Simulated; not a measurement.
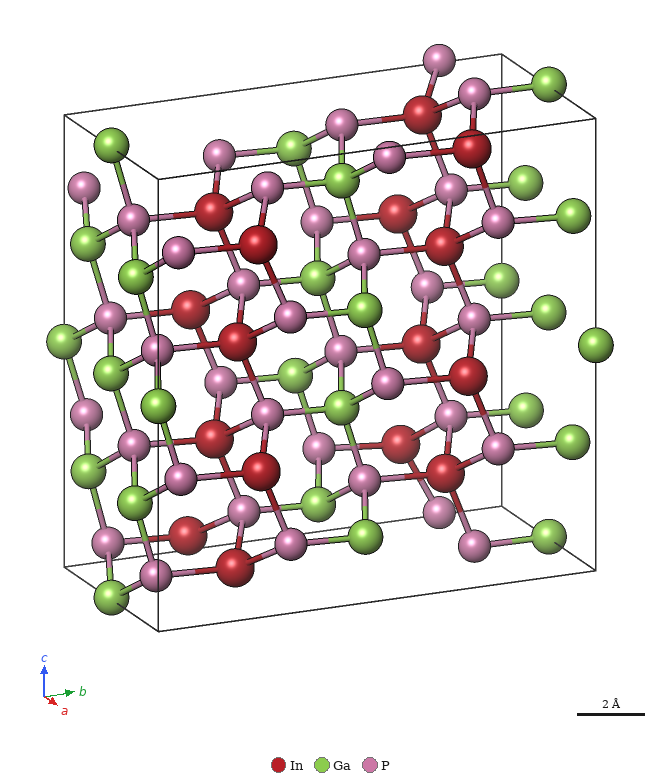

*The structure (ball-and-stick view of the cell of the calculation, seen slightly off an axis). An atom can appear more than once, as a periodic image.*

Run report: In16Ga15P32, single-point calculation (part 1 of 2)

System: In16Ga15P32 (defect cell, 63 atoms in the cell).
Method: DFT PBE, scalar-relativistic, plane waves, PAW, spin-polarised.

The structure derives from a Materials Project entry.

What the program printed
```
Warning: the band count 305 (scf.n_extra_bands) hosts the net moment |M| = 0.4500 μB (N_el = 563) but caps the reachable moment at 2·n_bands − N_el = 47.0000 μB, below the 345 bands that the automatic rule leaves for it — a moment growing past the seed, or the majority channel's smearing tail, pins there with fewer empty majority states than that count leaves; raise or omit scf.n_extra_bands unless the cap is intended
Warning: checkpoint.read: spin seed differs: saved 03bf4529082f…, current feab566c5d73…; the loaded state replaces the seed-built initial guess (but the starting_ns of a DFT+U solve that opens without the state's occupation matrices), so the run may converge into the producing seed's basin, or, where the symmetry group that follows from this deck's starting moments and starting_ns does not hold the saved magnetisation, lose that magnetisation at its first build. Where atoms have moved since the state was saved, this difference can also decide whether moments are moved with them. A self-consistent run of this deck without the state starts from its starting moments and, under a DFT+U term, its starting_ns
scf.n_extra_bands = 23 over 282 filled bands (N_el = 563.0): the run solves 305 bands
Engine: dft, aarch64-unknown-linux-gnu
Pseudopotentials: kind: paw
Pseudopotential: In, paw, valence charge 13, recommended cutoff 420 eV (normal), In.paw
Pseudopotential: Ga, paw, valence charge 13, recommended cutoff 420 eV (normal), Ga.paw
Pseudopotential: P, paw, valence charge 5, recommended cutoff 420 eV (normal), P.paw
Functional definition: PBE
  parameter kappa = 0.804
  parameter beta = 0.06672455060314922
  exchange = pbe_x(kappa = kappa, mu = beta*pi^2/3)
  correlation = pbe_c(beta = beta)
Crystal: 63 atoms, lattice volume = 1511.386 Å³
Basis set: ecut = 420 eV, 29543 PW (Γ), exchange–correlation on 120×192×192 points (8 copies of the dense FFT grid, shifted against one another)
Bands: 305, of which v1, the nominal top of the filled ones, is band 282 counted from 1 (281 counted from 0)
Symmetry: 1 space group operations
Space group: P1 (ITA 1), of the structure as read, at distance tolerance 1.1e-4 Å
Magnetic group: BNS 1.1 (UNI 1), of the structure as read, at distance tolerance 1.1e-4 Å
k-points: 2
Non-local potential: In, projectors of the file, l = 0: 2, l = 1: 2, l = 2: 2, l = 3: 2
Non-local potential: Ga, projectors of the file, l = 0: 2, l = 1: 2, l = 2: 3, l = 3: 1
Non-local potential: P, projectors of the file, l = 0: 2, l = 1: 2, l = 2: 2
PAW form: soft (Blöchl's): semilocal exchange-correlation on the pseudo side does not see the compensation charge
PAW one-centre angular grid: In, 590 points (default); XC on 64 Gauss nodes
PAW one-centre angular grid: Ga, 590 points (default); XC on 64 Gauss nodes
PAW one-centre angular grid: P, 110 points (default); XC on 64 Gauss nodes
Initial density: read from a saved state, or passed on in memory by an earlier SCF of this step, an earlier step, the calling program or the single point that the run made first
Stability of the state it starts from, as read at its close in the collinear treatment: not read negative (Ritz values of 1 − χ₀K, real part plus size of imaginary part, from 0.50 to 0.60, by its mixing steps under no symmetry); its run was given moments
Starting moments: Σ|m| = 0.45 μB on 19 of 63 sites; this step starts from the density that it was given
Initial wavefunctions: pseudopotential atomic-orbital guess
Functional: x = pbe(κ = 0.804, μ = 0.2195149727645171), c = pbe(β = 0.06672455060314922)
iter 1 solved again at ethr=2.39e-7 eV; its pass at ethr=3.10e-3 eV (dr2=1.35e-3 eV) is discarded
SCF iter   1: F=—  HF=-170506.836993 eV  |F-HF|=—  |Δ(HF+E_count)|=         —  Δρ=3.90e-7 (↑3.90e-7 ↓3.58e-7)  dr2=1.51e-8  dr2_m=4.06e-10  M=0.839 μB ∫|m|=0.986 μB  β_m=0.30  ethr=2.39e-7  ⟨swp⟩=4.0  Hψ=9772  notcnv=0
eigensolver tolerance schedule: the retry pair's looser diagonalisation over-reported the residual by 89203.73 of it (diagonalisation noise at an unbounded share of the residual, at the tolerance the schedule requests for it); recorded, not acted on — ethr = c·dr2/N_el stays at c = 1.0e-1
preconditioner: auto → Resta (q_TF=auto, 2.314 Å⁻¹)  ε∞=4.4  [insulator: Δε(μ)=0.078 eV  Ē_g=12.209 eV  σ=0.050 eV  W_gap=0.73  n_scr=304 (ndim 8)  ℏωp=22.7 eV  f_vac=0.014  D(μ)=7.65/eV (n_scr^D=22)  ε∞_Penn≈4.4]
spin=Collinear: Resta preconditioning applied to the charge; magnetization (m = ρ↑ − ρ↓) channel mixes plain (no charge-response kernel on spin).
SCF iter   2: F=—  HF=-170506.837067 eV  |F-HF|=—  |Δ(HF+E_count)|=   7.36e-5  Δρ=2.88e-7 (↑2.60e-7 ↓2.88e-7)  dr2=6.07e-9  dr2_m=3.43e-10  M=0.839 μB ∫|m|=0.986 μB  β_m=0.29  ethr=2.68e-12  ⟨swp⟩=10.5  Hψ=6315  notcnv=0
SCF iter   3: F=-170506.837067 eV  HF=-170506.837067 eV  |F-HF|=3.78e-10  |Δ(HF+E_count)|=    0.00e0  Δρ=2.22e-7 (↑1.93e-7 ↓2.22e-7)  dr2=3.19e-9  dr2_m=2.76e-10  M=0.839 μB ∫|m|=0.986 μB  ethr=1.08e-12  ⟨swp⟩=1.0  Hψ=2967  notcnv=0
SCF 1 converged in 3 iterations: F = -170506.837067 eV  dr2 = 3.19e-9
  greatest PAW one-centre occupation: 0.994 electrons in one spin orbital (limit 2), on the Ga atom at site 16 (counted from 0), in its partial waves of l = 2
NSCF: frozen V_eff on 2 k-points
SCF converged after 3 iterations
Magnetization: 0.8390 μB (281.9195 up, 281.0805 down)
Absolute magnetization: 0.9896 μB (∫|ρ↑−ρ↓|, with the PAW one-centre terms)
Spin contamination: 0.0112 ħ² per cell (⟨S²⟩ above its minimum at these occupations)
Per-site moments (μB) at R_I (Å): [(0.002768128560638324, 1.0505461383857593), (0.002468001766829258, 1.0513765631935912), (-0.00012575804421524866, 1.043184629890144), (5.467585221842917e-5, 1.0430987086156014), (0.0002496148373795696, 1.0439290953174525), (0.004513325365035104, 1.0497781006432647), (-7.408103444312805e-5, 1.0438719428285679), (0.0005075657663449289, 1.0433023897606217), (0.0006537057816762221, 1.0436987927941375), (0.00030558958526668694, 1.0428417129339596), (0.0042410396377756225, 1.0499179612194343), (0.00042493318671525296, 1.04312906878446), (0.0007165143186949984, 1.0457248243654615), (0.0005860139644817536, 1.041653656316943), (0.002908889870004888, 1.0516743736663627), (0.0036901531367859383, 1.050850284809957), (0.0002901907421624909, 0.9849683674350301), (0.00034461566144022734, 0.9852572771892371), (0.0006706591398039082, 0.9827040328619476), (0.0004932458986245332, 0.9869092213436689), (0.0007125129675207199, 0.9838280377960018), (0.0007794256224462187, 0.9819817054615845), (0.000198834207445311, 0.9788753167653264), (0.00030102131158712205, 0.9821059289707457), (0.0006588711309059441, 0.9812847619563896), (0.0002492879386474587, 0.9869134084743089), (0.0010900962847344598, 0.9803301171077998), (0.00040131513826592184, 0.9874106741218623), (0.00010822873118874882, 0.9782169752063967), (0.0007065699069922232, 0.9838171156404171), (0.0013454862435210216, 0.9856595891357621), (0.1198879452723611, 1.0521125371732327), (0.0006122194190633882, 0.9849683674350301), (0.0015215323409930777, 0.9852572771892371), (0.010842853612564119, 0.9827040328619476), (0.003507668679152122, 0.9869092213436689), (0.007245395639607125, 0.9838280377960018), (-0.0014511094156047916, 0.9819817054615845), (0.0003789123904361042, 0.9788753167653264), (0.0008718544157517076, 0.9821059289707457), (0.00691154964286555, 0.9812847619563896), (0.0016942913418220313, 0.9869134084743089), (0.01176689755007896, 0.9803301171077998), (0.0016105820686989512, 0.9874106741218623), (9.007730370585263e-5, 0.9782169752063967), (0.008458022760368689, 0.9838171156404171), (0.007779592545265381, 0.9856595891357621), (0.05227846338789304, 0.9871307577760873), (0.03787364788272185, 0.9869631420938095), (0.007394401121542142, 1.0005569963196566), (0.005146162490506182, 1.009693611312634), (0.005423105613636534, 1.0084059076796188), (0.024353445389602914, 1.0128305759833762), (0.006322708185275324, 1.0062623149067218), (0.006724465361208388, 1.0133527454259477), (0.00904635454659717, 1.0078675488129063), (0.0016808326598284054, 1.0123890297631972), (0.056988360526632746, 0.9878377705138153), (0.00498050362656907, 1.0118332340061968), (0.00423288566922186, 1.0234667482827062), (0.003134992585847104, 1.0130831908789983), (0.021490912866652927, 1.01011969456789), (0.024747140096003796, 1.0093375922270709)]
Free energy (F): -170506.837067 eV
Harris-Foulkes:  -170506.837067 eV  (|F-HF|=3.78e-10)
Internal energy: -170506.827508 eV  (E = F + TS)
E sigma→0 (E₀):  -170506.832287 eV
Entropy (-TS):   -0.009559 eV (-0.152 meV/atom)
Fermi energy:    6.414189 eV
--- Per-component energies (eV) ---
  E_band       = -2023.984343
  E_kinetic    = 7831.088203
  E_local      = -57356.669762  (includes V_loc(G=0)·N_el)
  E_nonlocal   = 13338.840967
  E_hartree    = 24918.258882
  E_xc         = -6421.262933
  E_vxc        = -4367.652337  (∫ρ·V_xc dr)
  E_paw        = -114555.841048  (= ΣΔE_a)
  E_vpaw       = -11306.109629  (= ΣTr[D̂ρ^β])
  E_aug_tail   = -0.001169  (compensation charges beyond the density's cutoff)
  E_ewald      = -38261.240647
  E_smearing   = -0.009559  (= −TS)
  E_closure    = 0.000000  (closes the sum)
  Σ components = -170506.837067   (vs F -170506.837067, Δ=0.00e0)
--- Forces (eV/Å), atoms counted from 1 ---
  atom   1  In    -0.00998879    -0.00177898    -0.01527957
  atom   2  In     0.00559786    -0.00353796    -0.01562858
  atom   3  In     0.00070190     0.00266929     0.00159220
  atom   4  In     0.00366378     0.00891440     0.00005210
  atom   5  In    -0.00009170     0.00004722     0.00355499
  atom   6  In    -0.00573295     0.01009466     0.00137778
  atom   7  In    -0.00107788    -0.00425503    -0.00038194
  atom   8  In     0.00184068    -0.00540622     0.00180725
  atom   9  In     0.00023000    -0.00500924     0.00215551
  atom  10  In    -0.00309110    -0.00082847     0.00023119
  atom  11  In    -0.00156569     0.01010029    -0.00607092
  atom  12  In     0.00230454    -0.00640019    -0.00410686
  atom  13  In     0.00286617    -0.00182828     0.00347908
  atom  14  In    -0.00347057    -0.00435870     0.00221951
  atom  15  In     0.00283435    -0.00739356     0.00296761
  atom  16  In    -0.00830725    -0.00613207     0.00091940
  atom  17  Ga     0.00192240     0.00749267     0.00930422
  atom  18  Ga     0.00440799     0.01538758     0.00793842
  atom  19  Ga    -0.00368853     0.00517217     0.00114140
  atom  20  Ga    -0.00407464     0.01931859     0.01536441
  atom  21  Ga     0.00184109     0.01006265    -0.00019716
  atom  22  Ga    -0.00208763    -0.00055812     0.00484697
  atom  23  Ga     0.00169082    -0.00485659    -0.00519859
  atom  24  Ga     0.00174804    -0.01054889    -0.00077605
  atom  25  Ga    -0.00207330     0.00171185    -0.00970227
  atom  26  Ga    -0.01878444    -0.00534329     0.00686282
  atom  27  Ga     0.00414646     0.00103419    -0.00693472
  atom  28  Ga     0.02488197    -0.00785396     0.01014137
  atom  29  Ga    -0.00430000    -0.00149210    -0.00480360
  atom  30  Ga     0.00065985     0.00029419     0.00268368
  atom  31  Ga    -0.00219959    -0.00611386    -0.00818230
  atom  32  P      0.00624428     0.01966899    -0.01380851
  atom  33  P     -0.00082704     0.00193858     0.00165597
  atom  34  P      0.00451422    -0.00631399    -0.00537563
  atom  35  P      0.00274722    -0.00623654    -0.00002173
  atom  36  P     -0.00419090    -0.00281495    -0.01329009
  atom  37  P     -0.00131118    -0.00470153    -0.00133214
  atom  38  P     -0.00029587    -0.00323939    -0.00812060
  atom  39  P     -0.00437584    -0.00962508     0.00272771
  atom  40  P      0.00210403     0.00972327     0.00030427
  atom  41  P      0.00456322    -0.00570457     0.00067083
  atom  42  P      0.00382978     0.00517555     0.00136752
  atom  43  P     -0.00317845     0.00400636     0.00446768
  atom  44  P     -0.00128275     0.00027544    -0.00258345
  atom  45  P      0.00282708     0.00186400     0.00833956
  atom  46  P     -0.00269345     0.01392618    -0.00536506
  atom  47  P      0.00171265     0.01055893     0.01048999
  atom  48  P      0.01463392    -0.01741142     0.01063185
  atom  49  P     -0.01446365    -0.02141649     0.00331205
  atom  50  P      0.00057857    -0.01112936     0.00180311
  atom  51  P     -0.00323720    -0.00852457     0.00075364
  atom  52  P     -0.00151230     0.00225380     0.00033977
  atom  53  P      0.00620443    -0.00770579     0.00263466
  atom  54  P     -0.00516234     0.01461344     0.00140132
  atom  55  P     -0.00073292     0.00120853    -0.00119175
  atom  56  P      0.00465555     0.01390098     0.00221491
  atom  57  P      0.00144126     0.00011575     0.00544835
  atom  58  P     -0.00664547    -0.00037093    -0.01350838
  atom  59  P     -0.00103893     0.00103481    -0.00012782
  atom  60  P     -0.00013356    -0.01322916     0.00306251
  atom  61  P      0.00139965     0.01036244     0.00207840
  atom  62  P      0.00795889     0.00126958    -0.00323546
  atom  63  P     -0.00513574    -0.00208073     0.00287992
  max |Σ_I F_I| component: 3.66e-6 eV/Å
--- Band table (eV) ---
  k-point 0 ↑: bands = ["-8.3250", "-8.3209", "-8.3138", "-8.3113", "-8.3050", "-8.2976", "-8.2910", "-8.2867", "-8.2852", "-8.2787", ... 95 levels left out ..., "-7.6991", "-7.6896", "-7.6872", "-7.6858", "-7.6767", "-7.6737", "-7.6718", "-7.6713", "-7.6676", "-7.6670", "-7.6600", "-7.6575", "-7.6552", "-7.6540", "-7.6495", "-7.6456", "-7.6439", "-7.6423", "-7.6413", "-7.6392", "-7.6382", "-7.6369", "-7.6360", "-7.6317", "-7.6314", "-7.6260", "-7.6245", "-7.6240", "-7.6158",
      "-7.6139", "-7.6132", "-7.6128", "-7.6095", "-7.6018", "-7.5797", "-7.5763", "-7.5686", "-7.5674", "-7.5629", "-7.5481", "-7.5479", "-7.5463", "-7.5424", "-7.5371", "-7.5295", "-7.5217", "-7.5212", "-7.5200", "-7.5166", "-7.5139", "-5.3148", "-4.7913", "-4.7126", "-4.6368", "-4.4752", "-4.2396", "-4.1454", "-3.9067", "-3.8796", "-3.7091", "-3.7030", "-3.6179", "-3.5752", "-3.5734", "-3.5386", "-3.5173", "-3.4902", "-3.4198", "-3.3869",
      "-3.2069", "-3.1750", "-3.1249", "-3.0922", "-3.0646", "-3.0438", "-3.0202", "-2.9413", "-2.8881", "-2.8664", "-2.8273", "-2.7065", "-2.6628", "0.1123", "0.2435", "0.2468", "0.3389", "0.3695", "0.3817", "0.3961", "0.4354", "0.5246", "0.5546", "0.5729", "0.6031", "0.6948", "0.9015", "0.9076", "0.9132", "0.9232", "1.1658", "1.2081", "1.2429", "1.3853", "1.5099", "1.5860", "1.7053", "2.2692", "2.5003", "2.5642",
      "2.7736", "2.9302", "2.9877", "3.1525", "3.1637", "3.2843", "3.2909", "3.4694", "3.4849", "3.5185", "3.5346", "3.5688", "3.5797", "3.5869", "3.6289", "3.6744", "3.7124", "3.7399", "3.7845", "3.8235", "3.8798", "3.9052", "3.9699", "4.0299", "4.0898", "4.0907", "4.1002", "4.1396", "4.1944", "4.3268", "4.3972", "4.4544", "4.4696", "4.5404", "4.5811", "4.6096", "4.6168", "4.6427", "4.7034", "4.7252",
      "4.7331", "4.7451", "4.8073", "4.8968", "4.9309", "4.9811", "5.1857", "5.2029", "5.2293", "5.2550", "5.2954", "5.3121", "5.3480", "5.3908", "5.5122", "5.5176", "5.6118", "5.6742", "5.7322", "5.7546", "5.7694", "5.8870", "5.9836", "6.0983", "6.1008", "6.2548", "6.3554", "6.5482", "6.6515", "7.1034", "7.6801", "7.8364", "8.0819", "8.1526", "8.1714", "8.2055", "8.2723", "8.3526", "8.3938", "8.4487",
      "8.5014", "8.5382", "8.6846", "8.7951", "8.8318", "8.8428", "8.8525", "8.8838", "8.9014", "8.9173", "9.0235"]
```

The run behind this (63 atoms in its input, 3 SCF iterations) took 2.6 min of wall time on 8 threads of Arm Neoverse V2, with a peak memory of 9.6 GiB. The command was `dft run input.yaml --threads 8 --pin off --max-ram 16384MiB --backend cpu --events-out ev --progress --plain --runs-dir out`. The machine was shared, so the time is rough. The program was a development build.
